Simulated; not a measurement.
Single-point calculation of BrCl

The run: single-point calculation of BrCl (Cmc2₁, 4 atoms in the cell). Method and program: DFT PBE, scalar-relativistic, plane waves, PAW, no spin polarisation.

The structure derives from a Materials Project entry. It belongs to a series of runs on one base structure; here: mixing history: 5 steps. Figures and captions count atoms from 1; the log counts them from 0 in places.

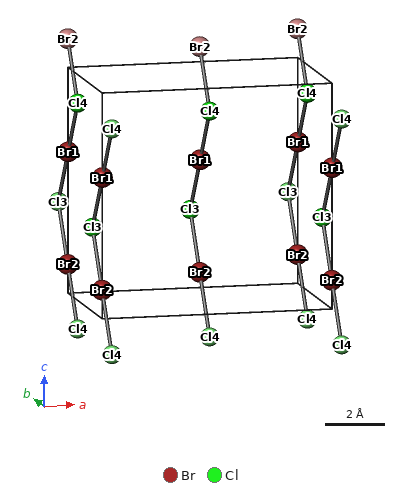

Fig. 1: The structure (ball-and-stick view of the cell 2 times as large as that of the calculation, set on its symmetry axes, seen slightly off an axis; neighbours outside the cell are drawn fainter; atoms are numbered from 1 in the order of the input). Near neighbours in the crystal (not all of them lie inside the picture): Br has 2 Cl at 2.38 to 2.45 Å; Cl has 2 Br at 2.38 to 2.45 Å.

### The input
```yaml
crystal:
  lattice:
    - [4.025536, -2.515069, 0.0]
    - [4.025536, 2.515069, 0.0]
    - [0.0, 0.0, 7.821123]
  atoms:
    - { symbol: Br, position: [0.993857, 0.006143, 0.373476] }
    - { symbol: Br, position: [0.006143, 0.993857, 0.873476] }
    - { symbol: Cl, position: [0.282506, 0.717494, 0.626524] }
    - { symbol: Cl, position: [0.717494, 0.282506, 0.126524] }
basis:
  ecutwfc: 420
kpoints:
  mp_grid: { grid: [6, 6, 4] }
hamiltonian:
  xc: pbe
scf:
  occupations: { method: gaussian, width: 0.02 }
  mixing: { ndim: 5, algorithm: broyden }
  max_iter: 120
  lower_state_search: "off"
  initial_density: { chi_scale: 0, normalization: atom }
output:
  forces: true
  stress: true
  eigenvalues: true
```

Run on 2 threads of an Arm (aarch64) CPU, shared host.

### Output
```
Engine: dft, aarch64-unknown-linux-gnu
Pseudopotentials: kind: paw
Pseudopotential: Br, paw, valence charge 7, recommended cutoff 420 eV (normal), Br.paw
Pseudopotential: Cl, paw, valence charge 7, recommended cutoff 420 eV (normal), Cl.paw
Functional definition: PBE
  parameter kappa = 0.804
  parameter beta = 0.06672455060314922
  exchange = pbe_x(kappa = kappa, mu = beta*pi^2/3)
  correlation = pbe_c(beta = beta)
Crystal: 4 atoms, lattice volume = 158.370 Å³
Basis set: ecut = 420 eV, 3107 PW (Γ), exchange–correlation on 64×64×108 points (8 copies of the dense FFT grid, shifted against one another)
Bands: 18, of which v1, the nominal top of the filled ones, is band 14 counted from 1 (13 counted from 0)
Symmetry: 4 space group operations
Space group: Cmc21 (ITA 36), of the structure as read, at distance tolerance 5.4e-5 Å
k-points: 39 of 144 (time reversal used)
Non-local potential: Br, projectors of the file, l = 0: 2, l = 1: 2, l = 2: 2
Non-local potential: Cl, projectors of the file, l = 0: 2, l = 1: 2, l = 2: 2
PAW form: soft (Blöchl's): semilocal exchange-correlation on the pseudo side does not see the compensation charge
PAW one-centre angular grid: Br, 110 points (default); XC on 64 Gauss nodes
PAW one-centre angular grid: Cl, 110 points (default); XC on 64 Gauss nodes
Initial density: superposition of atomic densities (neutral atoms: chi_scale 0, normalization atom)
Initial wavefunctions: pseudopotential atomic-orbital guess
Functional: x = pbe(κ = 0.804, μ = 0.2195149727645171), c = pbe(β = 0.06672455060314922)
SCF iter   1: F=—  HF=-7725.998841 eV  |F-HF|=—  |Δ(HF+E_count)|=         —  Δρ=3.44e-2  dr2=1.18e0  ethr=3.10e-3  ⟨swp⟩=6.8  Hψ=3946  notcnv=0
preconditioner: auto → Resta (q_TF=auto, 2.044 Å⁻¹)  ε∞=3.2  [insulator: Δε(μ)=2.233 eV  Ē_g=10.604 eV  σ=0.020 eV  W_gap=1.00  n_scr=22 (ndim 5)  ℏωp=15.6 eV  f_vac=0.183  D(μ)=0.00/eV (n_scr^D=0)  ε∞_Penn≈3.2]
SCF iter   2: F=—  HF=-7725.679057 eV  |F-HF|=—  |Δ(HF+E_count)|=   3.20e-1  Δρ=1.64e-2  dr2=2.60e-1  ethr=3.10e-3  ⟨swp⟩=2.3  Hψ=1216  notcnv=0  κ⁻¹=1.0e0(r=1)
SCF iter   3: F=—  HF=-7725.598956 eV  |F-HF|=—  |Δ(HF+E_count)|=   8.01e-2  Δρ=2.56e-3  dr2=8.86e-3  ethr=9.29e-4  ⟨swp⟩=3.1  Hψ=1423  notcnv=0  κ⁻¹=7.1e-2(r=2)
SCF iter   4: F=—  HF=-7725.597614 eV  |F-HF|=—  |Δ(HF+E_count)|=   1.34e-3  Δρ=7.28e-4  dr2=1.08e-3  ethr=3.17e-5  ⟨swp⟩=2.5  Hψ=1640  notcnv=0  κ⁻¹=1.3e-3(r=3)
SCF iter   5: F=—  HF=-7725.598072 eV  |F-HF|=—  |Δ(HF+E_count)|=   4.58e-4  Δρ=2.90e-4  dr2=1.15e-4  ethr=3.86e-6  ⟨swp⟩=2.6  Hψ=1288  notcnv=0  κ⁻¹=7.4e-5(r=4)
SCF iter   6: F=—  HF=-7725.598143 eV  |F-HF|=—  |Δ(HF+E_count)|=   7.10e-5  Δρ=1.08e-4  dr2=1.32e-5  ethr=4.11e-7  ⟨swp⟩=2.7  Hψ=1312  notcnv=0  κ⁻¹=6.2e-6(r=5)
SCF iter   7: F=—  HF=-7725.598141 eV  |F-HF|=—  |Δ(HF+E_count)|=   1.68e-6  Δρ=3.18e-5  dr2=1.24e-6  ethr=4.70e-8  ⟨swp⟩=2.2  Hψ=1256  notcnv=0  κ⁻¹=5.1e-6(r=5)
SCF iter   8: F=—  HF=-7725.598143 eV  |F-HF|=—  |Δ(HF+E_count)|=   2.05e-6  Δρ=1.11e-5  dr2=1.51e-7  ethr=4.43e-9  ⟨swp⟩=2.2  Hψ=1131  notcnv=0  κ⁻¹=1.2e-4(r=5)
SCF iter   9: F=-7725.598143 eV  HF=-7725.598143 eV  |F-HF|=2.12e-8  |Δ(HF+E_count)|=   1.10e-8  Δρ=3.34e-6  dr2=1.25e-8  ethr=3.57e-10  ⟨swp⟩=6.0  Hψ=3000  notcnv=0
SCF 1 converged in 9 iterations: F = -7725.598143 eV  dr2 = 1.25e-8
  greatest PAW one-centre occupation: 0.933 electrons in one spin orbital (limit 2), on the Br atom at site 1 (counted from 0), in its partial waves of l = 0
```

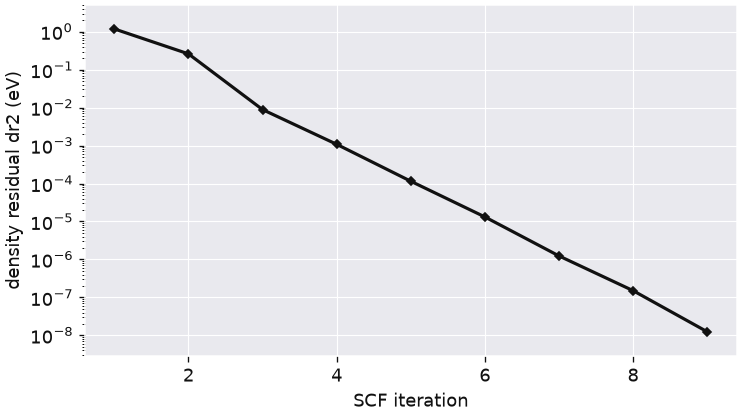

Fig. 2: Convergence of the self-consistent field: density residual dr2 against the SCF iteration. The residual falls at every step.

```
SCF converged after 9 iterations
Stability not checked: this state was not tested for a lower state beside it, because the mixer in use, unlike msr1, does not test its closes by its own steps (another_mixer; see scf.mixing.algorithm and scf.lower_state_search)
Free energy (F): -7725.598143 eV
Harris-Foulkes:  -7725.598143 eV  (|F-HF|=2.12e-8)
Internal energy: -7725.598143 eV  (E = F + TS)
E sigma→0 (E₀):  -7725.598143 eV
Fermi energy:    0.381244 eV
--- Per-component energies (eV) ---
  E_band       = -174.416410
  E_kinetic    = 580.220525
  E_local      = -1285.306769  (includes V_loc(G=0)·N_el)
  E_nonlocal   = 197.996124
  E_hartree    = 396.633145
  E_xc         = -736.931763
  E_vxc        = -443.166994  (∫ρ·V_xc dr)
  E_paw        = -5812.365711  (= ΣΔE_a)
  E_vpaw       = -17.426062  (= ΣTr[D̂ρ^β])
  E_aug_tail   = 0.000185  (compensation charges beyond the density's cutoff)
  E_ewald      = -1065.843879
  E_smearing   = -0.000000  (= −TS)
  E_closure    = -0.000000  (closes the sum)
  Σ components = -7725.598143   (vs F -7725.598143, Δ=0.00e0)
--- Forces (eV/Å), atoms counted from 1 ---
  atom   1  Br     0.00000000    -0.02980709     0.02340975
  atom   2  Br     0.00000000     0.02980709     0.02340975
  atom   3  Cl     0.00000000     0.05127870    -0.02341246
  atom   4  Cl     0.00000000    -0.05127870    -0.02341246
  max |Σ_I F_I| component: 5.41e-6 eV/Å
--- Stress (GPa, compression-positive) ---
        0.004726       0.000000       0.000000
        0.000000      -0.010346       0.000000
        0.000000       0.000000      -0.125133
  P = ⅓ Tr σ = -0.0436 GPa (-0.436 kbar)
--- Band table (eV; the first three rows and the last of 39) ---
  k-point 0: bands = ["-16.4331", "-15.3172", "-14.6180", "-12.7972", "-6.1202", "-4.7142", "-3.1351", "-2.7228", "-2.6188", "-2.4278", "-2.0430", "-1.5114", "-1.4322", "-0.6443", "1.3109", "2.2669", "4.9604", "6.4510"]
  k-point 1: bands = ["-16.3401", "-15.6534", "-14.1918", "-13.0096", "-5.9091", "-4.9119", "-3.0643", "-2.8124", "-2.7727", "-2.5936", "-1.7055", "-1.4100", "-1.3225", "-0.7387", "1.2825", "1.9786", "5.2096", "6.3167"]
  k-point 2: bands = ["-16.0688", "-16.0688", "-13.5430", "-13.5430", "-5.4075", "-5.4075", "-2.8656", "-2.8656", "-2.8625", "-2.8625", "-1.4240", "-1.4240", "-0.9942", "-0.9942", "1.4768", "1.4768", "5.7852", "5.7852"]
  k-point 38: bands = ["-16.0314", "-16.0314", "-13.5380", "-13.5380", "-5.4347", "-5.4347", "-3.4092", "-3.4092", "-2.9356", "-2.9356", "-1.4220", "-1.4220", "-1.0809", "-1.0809", "1.4824", "1.4824", "8.1208", "8.1208"]
```

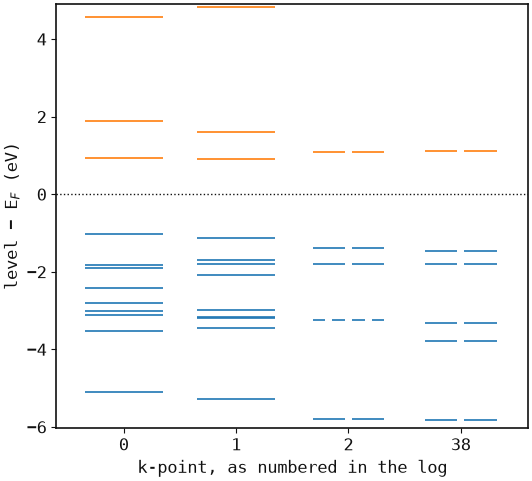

Fig. 3: Kohn–Sham levels near the Fermi level (dotted) at the few k-points that the log prints; levels within 0.02 eV of each other stand side by side. Among these points the highest filled and lowest empty levels are 1.93 eV apart; the gap on the full mesh, 1.80 eV, has an edge at a point that isn't printed.

### Key numbers

```tsv
quantity	value
outcome	converged
space group (tolerance 0.01 Å)	Cmc2₁ (36)
electrons treated	28
free energy	−7725.5981 eV
Fermi energy	0.381 eV
gap on the k-point mesh	1.80 eV
pressure	−0.04 GPa
largest force (length of the vector)	0.056 eV/Å
wall time	5.5 s (CPU time 11 s)
peak memory	0.35 GiB
```
